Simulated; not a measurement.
## Single-point calculation of CuB₇ (charge −1)

System: CuB₇, charge −1, multiplicity 2.
Method: UKS PBE0-D4/def2-TZVPD.

The geometry comes from this level: PBE-D4/def2-SVPD.

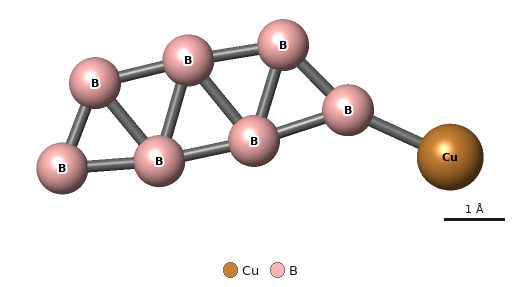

Figure 1. The structure as given in the input (ball-and-stick view, seen on its broad side). Sticks mark near contacts. Bond lengths as drawn: B–B 1.54 to 1.77 Å and B–Cu 1.90 Å.

Input:
```yaml
crystal:
  periodic: [false, false, false]
  atoms:
    - {symbol: Cu, position_ang: [0.513734, -3.743596, 0.092278]}
    - {symbol: B, position_ang: [1.413448, -0.472009, -0.041921]}
    - {symbol: B, position_ang: [0.662986, 0.962740, -0.055657]}
    - {symbol: B, position_ang: [0.718913, -1.859052, 0.027354]}
    - {symbol: B, position_ang: [-1.101923, 0.891137, 0.016677]}
    - {symbol: B, position_ang: [-0.274178, -0.516855, 0.025977]}
    - {symbol: B, position_ang: [-0.196837, 2.334008, -0.062056]}
    - {symbol: B, position_ang: [-1.736163, 2.403626, -0.002652]}
basis:
  gaussian: {orbitals: def2-TZVPD, initial_orbitals: start.molden}
total_charge: -1
magnetization: {spin_polarized: true, initial_magnetization: 1}
hamiltonian: {xc: pbe0, dispersion: d4}
scf: {omitted_lower_state_checks: [starts]}
output: {orbitals: {seedname: orbitals}}
```

Machine: 4 threads of Arm Neoverse V2, 23 GiB of memory available, shared host.

Command:
```bash
dft run in.yaml --threads 4 --pin off --events-out ev --progress --plain --max-ram 4787MiB
```

Log:
```
Functional definition: PBE0
  name "PBE0"
  cite "Adamo & Barone, J. Chem. Phys. 110, 6158 (1999) doi:10.1063/1.478522"
  cite "Perdew, Burke & Ernzerhof, Phys. Rev. Lett. 77, 3865 (1996) doi:10.1103/PhysRevLett.77.3865"
  parent pbe
  parameter a = 0.25
  parameter kappa = 0.804
  parameter beta = 0.06672455060314922
  exchange = (1 - a)*pbe_x(kappa = kappa, mu = beta*pi^2/3) + a*exact_x
  correlation = pbe_c(beta = beta)
these checks for a lower state are left out or cut short: starts
1703 factors; their error is unknown
mean field evaluation 1: about -49355.0829 eV, gradient 8.5e1 eV
mean field evaluation 2: about -49358.4679 eV, gradient 4.0e0 eV
mean field evaluation 4: about -49358.7014 eV, gradient 1.8e-2 eV
mean field evaluation 8: about -49358.8228 eV, gradient 2.6e-5 eV
mean field -49358.82278946 eV, -1813.9032809010 hartree, gradient 2.6e-5 eV, S^2 0.791340; 0 other end points of the search recorded, 0 dependent functions left out
reference -49358.82282809 eV, -1813.9032823204 hartree; 33, 32 occupied and 274, 275 virtual orbitals, 1703 factors
Total energy: -49359.08225995 eV, -1813.9128162655 hartree
Checks for a lower state left out: starts
```

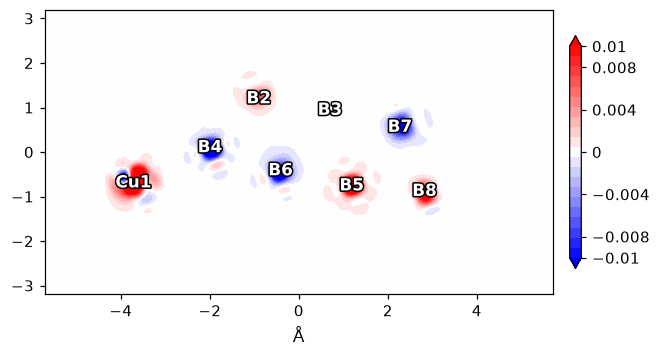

Figure 2. The HOMO (β) on the molecular plane (values in Å⁻³ᐟ²; the overall sign is arbitrary). Its energy is −1.76 eV.

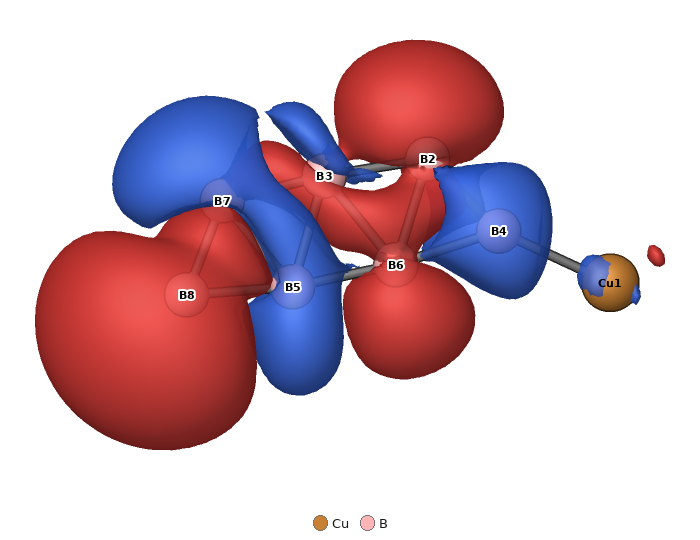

Figure 3. Isosurfaces of the spin density at +0.003 (red) and −0.003 e/Å³ (blue), seen face on. The unpaired spin (1 electron) lies mostly on B8 (about 0.8) and B2 (about 0.1), in electrons by Hirshfeld's partition.

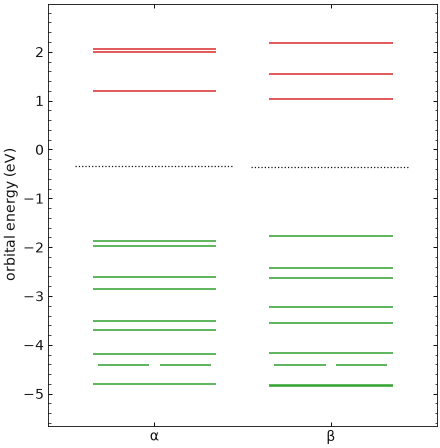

Figure 4. Orbital energies near the frontier for α and β spins; the dotted line parts filled from empty levels, and levels within 0.02 eV of each other stand side by side. α: highest filled −1.88 eV, lowest empty 1.19 eV, 3.07 eV apart; β: highest filled −1.76 eV, lowest empty 1.03 eV, 2.79 eV apart.

Summary:

```csv
quantity,value
outcome,converged
total energy,−49359.0823 eV
mean-field energy,−49358.8228 eV
dispersion energy,−0.2594 eV
⟨S²⟩,0.791
SCF solution under orbital rotations,stable
HOMO (either spin),−1.76 eV
LUMO (either spin),1.03 eV
wall time,24 s (CPU time 93 s)
peak memory,1.1 GiB
```
